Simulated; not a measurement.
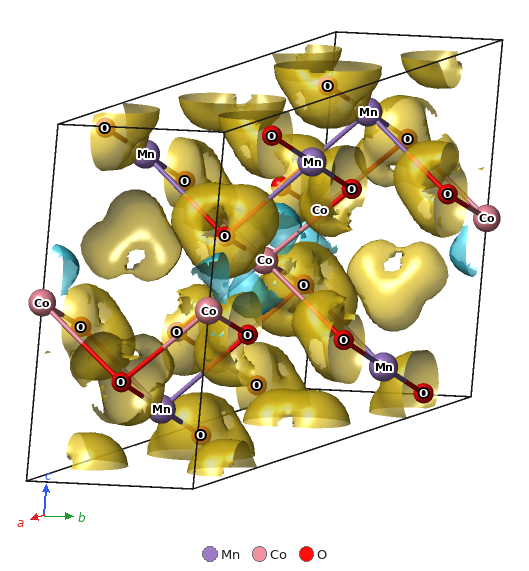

Figure 1: Mn₂CoO₆. Density of the crystal less the sum of free-atom densities: yellow surfaces at +0.08 and cyan ones at −0.08 e/Å³, in the conventional cell of the magnetic structure seen slightly off an axis (the regions close to the nuclei are left out). Cores are masked to 0.9 Å (Mn), 0.8 Å (Co) and 0.6 Å (O).

Space group C2/m; the calculation finds a residual pressure of about −10 GPa at this fixed cell; spin-polarised. Net moment 5.0 μB in the 9-atom cell of the calculation; other magnetic orders weren't tried. The cell comes from a database of computed structures, not from a measurement.

All numbers below come from an electronic-structure code, DFT r2SCAN, scalar-relativistic, plane waves, PAW.

In a PAW calculation such maps are meaningful between the atoms, not at the nuclei.

### Describe the bonding charge.

Co–O (1.89 Å): Δρ is +0.07 e/Å³ at the midpoint (close to a masked core, so read it with care). Mn–O (1.93 Å): Δρ is +0.1 e/Å³ at the midpoint (close to a masked core, so read it with care). Co–Mn (2.88 Å): Δρ is −0.03 e/Å³ at the midpoint. Mn–Mn (2.90 Å): Δρ is −0.02 e/Å³ at the midpoint. Over the whole cell, outside the masked cores, the largest gain lies at the edge of the masked core of O, and the largest loss lies at the edge of the masked core of Co. The rearranged charge, half the integral of |Δρ|, is about 0.26 e an atom. Bader charges: Mn +1.96, Co +1.66 and O −0.98 to −0.88 e.

### Metal or insulator at this level?

It is gapped, with a Kohn–Sham gap of 0.52 eV on the k-point mesh.

Cost of the run: 21 min on 2 threads of Arm Neoverse N1, with other jobs on the host, peak memory 2.8 GiB.
